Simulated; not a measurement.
# V3Ga: one candidate structure

Aim: relax V3Ga from this start, structure listed in a database for this formula (Pm-3n, No. 223), and see where it ends.

Program: an electronic-structure code. Level of theory: DFT PBE, scalar-relativistic, plane waves, PAW. These are calculated values, not measurements.

## 1. Starting point

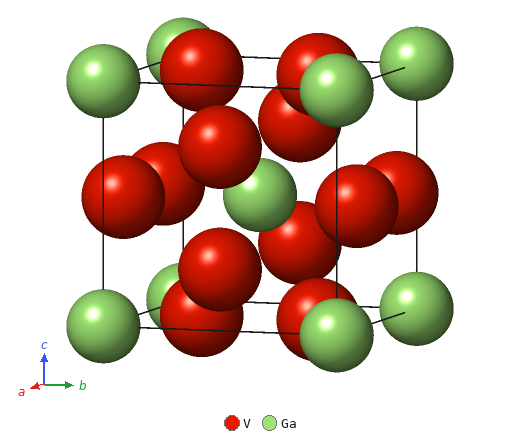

Start, viewed slightly off an axis; vanadium red, gallium green. Atoms on the faces are drawn again on the opposite ones.

Structure file:

```cif
data_structure
_symmetry_space_group_name_H-M 'Pm-3n'
_symmetry_Int_Tables_number 223
_cell_length_a 4.7643
_cell_length_b 4.7643
_cell_length_c 4.7643
_cell_angle_alpha 90.000
_cell_angle_beta 90.000
_cell_angle_gamma 90.000
_cell_volume 108.14
loop_
_atom_site_label
_atom_site_type_symbol
_atom_site_symmetry_multiplicity
_atom_site_Wyckoff_symbol
_atom_site_fract_x
_atom_site_fract_y
_atom_site_fract_z
_atom_site_occupancy
V1 V 6 c 0.50000 0.25000 0.00000 1
Ga1 Ga 2 a 0.50000 0.50000 0.50000 1
```

## 2. Quick check of gap, pressure and forces

The input, input.yaml:

```yaml
crystal:
  lattice:
    - [4.7643048467, 0.0, 0.0]
    - [0.0, 4.7643048467, 0.0]
    - [0.0, 0.0, 4.7643048467]
  atoms:
    - { symbol: V, position: [0.5, 0.25, 0.0], spin: 2.0 }
    - { symbol: V, position: [0.5, 0.75, 0.0], spin: 2.0 }
    - { symbol: V, position: [0.25, 0.0, 0.5], spin: 2.0 }
    - { symbol: V, position: [0.75, 0.0, 0.5], spin: 2.0 }
    - { symbol: V, position: [0.0, 0.5, 0.25], spin: 2.0 }
    - { symbol: V, position: [0.0, 0.5, 0.75], spin: 2.0 }
    - { symbol: Ga, position: [0.5, 0.5, 0.5] }
    - { symbol: Ga, position: [0.0, 0.0, 0.0] }
basis:
  ecutwfc: 420
kpoints:
  mp_grid: { grid: [4, 4, 4] }
hamiltonian:
  xc: pbe
scf:
  occupations: { method: gaussian, width: 0.1 }
  lower_state_search: "off"
output:
  forces: true
  stress: true
  eigenvalues: true
  populations: true
magnetization:
  spin_polarized: true
```

Run with:

```console
$ dft run input.yaml --threads 1 --pin off --max-ram 2560MiB --backend cpu --events-out ev --progress --plain --runs-dir out
```

What it wrote, shortened:

```text
[...]
SCF converged after 23 iterations
Magnetization: 0.0007 μB (52.0004 up, 51.9996 down)
Absolute magnetization: 0.0007 μB (∫|ρ↑−ρ↓|, with the PAW one-centre terms)
Spin contamination: 0.0000 ħ² per cell (⟨S²⟩ above its minimum at these occupations)
[...]
Free energy (F): -25041.941367 eV
[...]
E sigma→0 (E₀):  -25041.905327 eV
Entropy (-TS):   -0.072081 eV (-9.010 meV/atom)
Fermi energy:    15.919734 eV
[...]
--- Forces (eV/Å), atoms counted from 1 ---
  atom   1  V     -0.00000000    -0.00000000     0.00000000
  atom   2  V      0.00000000    -0.00000000     0.00000000
  atom   3  V      0.00000000    -0.00000000     0.00000000
  atom   4  V     -0.00000000     0.00000000     0.00000000
  atom   5  V      0.00000000     0.00000000     0.00000000
  atom   6  V      0.00000000     0.00000000     0.00000000
  atom   7  Ga     0.00000000    -0.00000000    -0.00000000
  atom   8  Ga     0.00000000     0.00000000     0.00000000
[...]
--- Stress (GPa, compression-positive) ---
        2.027845       0.000000       0.000000
       -0.000000       2.027845       0.000000
        0.000000       0.000000       2.027845
  P = ⅓ Tr σ = 2.0278 GPa (20.278 kbar)
--- Band table (eV; the first three rows and the last of 20) ---
[...]
--- Löwdin populations: 8 sites ---
  site symbol       q [e]    m [muB]
     0      V     12.5466     0.0001
     1      V     12.5466     0.0001
     2      V     12.5466     0.0001
     3      V     12.5466     0.0001
     4      V     12.5466     0.0001
     5      V     12.5466     0.0001
     6     Ga     14.0498     0.0000
     7     Ga     14.0498     0.0000
  spilling = 0.005972 (of n_electrons = 104.000000)
```

It took 22 s on 1 thread of Arm Neoverse V2, shared host; peak memory 0.44 GiB.

Per atom:

```
atom  Löwdin electrons
  V1             12.55
  V2             12.55
  V3             12.55
  V4             12.55
  V5             12.55
  V6             12.55
 Ga7             14.05
 Ga8             14.05
```

The Löwdin counts miss 0.62 of the 104 electrons, which the atomic orbitals do not span, so they are no charges.

From the probe: pressure 2.0 GPa, largest force 0.00 eV/Å, gap on this mesh none (metal). The gap decides the next run's mesh: 8×8×8 points.

## 3. Relaxing cell and atoms

The input, input.yaml:

```yaml
crystal:
  lattice:
    - [4.7643048467, 0.0, 0.0]
    - [0.0, 4.7643048467, 0.0]
    - [0.0, 0.0, 4.7643048467]
  atoms:
    - { symbol: V, position: [0.5, 0.25, 0.0] }
    - { symbol: V, position: [0.5, 0.75, 0.0] }
    - { symbol: V, position: [0.25, 0.0, 0.5] }
    - { symbol: V, position: [0.75, 0.0, 0.5] }
    - { symbol: V, position: [0.0, 0.5, 0.25] }
    - { symbol: V, position: [0.0, 0.5, 0.75] }
    - { symbol: Ga, position: [0.5, 0.5, 0.5] }
    - { symbol: Ga, position: [0.0, 0.0, 0.0] }
basis:
  ecutwfc: 420
kpoints:
  mp_grid: { grid: [8, 8, 8] }
hamiltonian:
  xc: pbe
scf:
  occupations: { method: gaussian, width: 0.1 }
output:
  forces: true
  stress: true
  eigenvalues: true
relax:
  adjacent_minimum: "off"
  f_tol: 0.01
  max_steps: 80
  cell: { stress_tol: 0.05 }
```

Run with:

```console
$ dft run input.yaml --threads 1 --pin off --max-ram 2560MiB --backend cpu --events-out ev --progress --plain --runs-dir out
```

What it wrote, shortened:

```text
Warning: RAYON_NUM_THREADS=1 ignored (pool sized by the plan → 1); use --threads N
[...]
Pseudopotentials: kind: paw
Pseudopotential: V, paw, valence charge 13, recommended cutoff 420 eV (normal), V.paw
Pseudopotential: Ga, paw, valence charge 13, recommended cutoff 420 eV (normal), Ga.paw
Functional definition: PBE
[...]
Crystal: 8 atoms, lattice volume = 108.143 Å³
Basis set: ecut = 420 eV, 2103 PW (Γ), exchange–correlation on 64×64×64 points (8 copies of the dense FFT grid, shifted against one another)
Bands: 63, of which v1, the nominal top of the filled ones, is band 52 counted from 1 (51 counted from 0)
Symmetry: 48 space group operations
Space group: Pm-3n (ITA 223), of the structure as read, at distance tolerance 4.8e-5 Å
k-points: 35 of 512
[...]
SCF iter   1: F=—  HF=-25041.941746 eV  |F-HF|=—  |Δ(HF+E_count)|=         —  Δρ=6.43e-3  dr2=2.00e-2  ethr=1.77e-3  ⟨swp⟩=5.6  Hψ=7294  notcnv=0
[...]
--- Band table (eV; the first three rows and the last of 35) ---
[...]
--- Relaxed structure (3 steps of the walk, 3 accepted, 1 SCFs on fresh bases) ---
  F+E_penalty+E_count = -25041.94340578 eV   max|allowed force component| = 1.735e-17 eV/Å   (the final SCF, on the basis selected at the relaxed cell)
  cell:  # Å, volume = 109.4728 Å³
    - [4.783752225389011, 1.966053484895303e-34, -2.407412430484045e-35]
    - [1.966053484895303e-34, 4.783752225389011, 0.0]
    - [-3.209883240645393e-35, 0.0, 4.783752225389011]
  atoms:
    - { symbol: V, position: [0.5, 0.25, 3.2897261017669577e-37] }
    - { symbol: V, position: [0.5, 0.7500000000000001, 2.2370137492015283e-37] }
    - { symbol: V, position: [0.25, 1.3158904407067884e-37, 0.5] }
    - { symbol: V, position: [0.7500000000000001, 1.0658712569724967e-35, 0.5] }
    - { symbol: V, position: [2.7349960378565076e-35, 0.5, 0.25] }
    - { symbol: V, position: [2.7560502849078163e-35, 0.5, 0.7500000000000001] }
    - { symbol: Ga, position: [0.5, 0.5, 0.5] }
    - { symbol: Ga, position: [-2.7601624425350254e-35, -3.3423617193952335e-36, 2.6449397858206378e-36] }
```

It took 53 s on 1 thread of Arm Neoverse V2, shared host; peak memory 0.49 GiB.

Step by step:

| step | E - E(step 1) (eV/cell) | largest force component (eV/Å) | pressure (GPa) | volume (Å³) |
| --- | --- | --- | --- | --- |
| 1 | 0.0000 | 0.0000 | 2.12 | 108.14 |
| 2 | -0.0079 | 0.0000 | -0.15 | 109.57 |
| 3 | -0.0080 | 0.0000 | 0.00 | 109.47 |
| 4 | -0.0087 | 0.0000 | 0.00 | 109.47 |

Step 1 is the start. Step 4 repeats the geometry before it on a plane-wave basis chosen anew for that cell, so its energy need not be comparable with the rows above.

|  | before | after | change |
| --- | --- | --- | --- |
| a (Å) | 4.764 | 4.784 | +0.4 % |
| b (Å) | 4.764 | 4.784 | +0.4 % |
| c (Å) | 4.764 | 4.784 | +0.4 % |
| volume (Å³/atom) | 13.52 | 13.68 | +1.2 % |
| shortest distance (Å) | 2.382 | 2.392 | +0.4 % |
| space group (0.01 Å) | Pm-3n | Pm-3n | same |

Forces and stress were held to the start's 48 operations: a distortion of lower symmetry was not tested.

## 4. A run with other settings

Edit input.yaml of step 3 so:

```diff
@@ -21,7 +21,8 @@
 scf:
-  occupations: { method: gaussian, width: 0.1 }
+  occupations: { method: fixed }
+  max_iter: 50
 output:
   forces: true
+  eigenvalues: true
   stress: true
-  eigenvalues: true
 relax:
```

Run with:

```console
$ dft run input.yaml --threads 1 --pin off --max-ram 2560MiB --backend cpu --events-out ev --progress --plain --runs-dir out
```

What it wrote, shortened:

```text
Warning: RAYON_NUM_THREADS=1 ignored (pool sized by the plan → 1); use --threads N
[...]
[... 4 set-up lines as earlier in the session ...]
[...]
Crystal: 8 atoms, lattice volume = 108.143 Å³
Basis set: ecut = 420 eV, 2103 PW (Γ), exchange–correlation on 64×64×64 points (8 copies of the dense FFT grid, shifted against one another)
Bands: 63, of which v1, the nominal top of the filled ones, is band 52 counted from 1 (51 counted from 0)
[... 2 set-up lines as earlier in the session ...]
k-points: 35 of 512
[...]
SCF iter   1: F=—  HF=-25041.715067 eV  |F-HF|=—  |Δ(HF+E_count)|=         —  Δρ=7.79e-3  dr2=2.75e-2  ethr=1.77e-3  ⟨swp⟩=4.5  Hψ=6329  notcnv=0  defer=262
[...]
WARN: a fill by count may have filled part of one level: at k-index 25 the highest filled band, 15.639045 eV, and the lowest empty band, 15.639045 eV, stand 1.776e-15 eV apart, within the solve's uncertainty, 8.944e-6 eV. If they are one level, whatever splits it, however little, can move [...]
       -0.000000      -0.002562      -0.000000
        0.000000      -0.000000      -0.002562
  P = ⅓ Tr σ = -0.0026 GPa (-0.026 kbar)
--- Band table (eV; the first three rows and the last of 35) ---
[...]
--- Relaxed structure (3 steps of the walk, 3 accepted, 1 SCFs on fresh bases) ---
  F+E_penalty+E_count = -25041.71954822 eV   max|allowed force component| = 3.903e-17 eV/Å   (the final SCF, on the basis selected at the relaxed cell)
  cell:  # Å, volume = 109.5459 Å³
    - [4.784816810932275, -3.009265538105056e-34, 1.2839532962581572e-34]
    - [-3.6512421862341345e-34, 4.784816810932275, -3.209883240645393e-35]
    - [-1.2839532962581572e-34, -3.209883240645393e-35, 4.784816810932275]
  atoms:
    - { symbol: V, position: [0.5, 0.25, 3.5265863810941815e-36] }
    - { symbol: V, position: [0.5, 0.75, 5.789917939109832e-37] }
    - { symbol: V, position: [0.25, -5.5431884814773104e-37, 0.5] }
    - { symbol: V, position: [0.75, 2.723728725957956e-35, 0.5] }
    - { symbol: V, position: [1.6955248328506922e-35, 0.5, 0.25] }
    - { symbol: V, position: [1.4428738682349894e-35, 0.5, 0.75] }
    - { symbol: Ga, position: [0.5, 0.5, 0.5] }
    - { symbol: Ga, position: [-2.9364095184371896e-35, -2.449201082765503e-36, 4.15821379263344e-36] }
```

It took 56 s on 1 thread of Arm Neoverse V2, shared host; peak memory 0.48 GiB.

## 5. Can this result be trusted?

The run converged and reported no error, with warnings (band overlap at count, metallic iterate, unresolved pair at count). Its log warns: «a fill by count may have filled part of one level: at k-index 25 the highest filled band, 15.639045 eV, and the lowest empty band, 15.639045 eV ...»

Look at the input: scf.occupations.method is fixed; scf.occupations.width is missing. What could go wrong: fixed occupations where they can't hold. It still converged here, which does not make the setting sound.

To undo it: set scf.occupations.method to gaussian and scf.occupations.width to 0.1.

```
    run     ending         energy change  pressure (GPa)  gap (eV)  force (eV/Å)  cycles  time
 step 3  converged                     0             0.0      0.00          0.00       -  53 s
altered  converged  +22.7 meV/atom (σ→0)             0.0      0.00          0.00      22  56 s
```

Changing the smearing moves the energy by +22.7 meV/atom (σ→0 values), and the final volume goes from 109.47 to 109.55 Å³.

## 6. Results

Formation energies count from the elements, computed with the same settings in runs not shown here.

| quantity | value |
| --- | --- |
| cell | a = 4.784 Å, b = 4.784 Å, c = 4.784 Å, α = 90.00°, β = 90.00°, γ = 90.00° |
| space group | Pm-3n (No. 223) |
| volume | 13.68 Å³/atom |
| gap on the mesh | none (metal) |
| formation energy from the elements | -0.174 eV/atom |

What this shows: The space group stayed Pm-3n, and from the first guess the volume went from 13.52 to 13.68 Å³/atom. With -0.17 eV/atom it lies under the elements, which doesn't yet make it stable against other compounds of them.
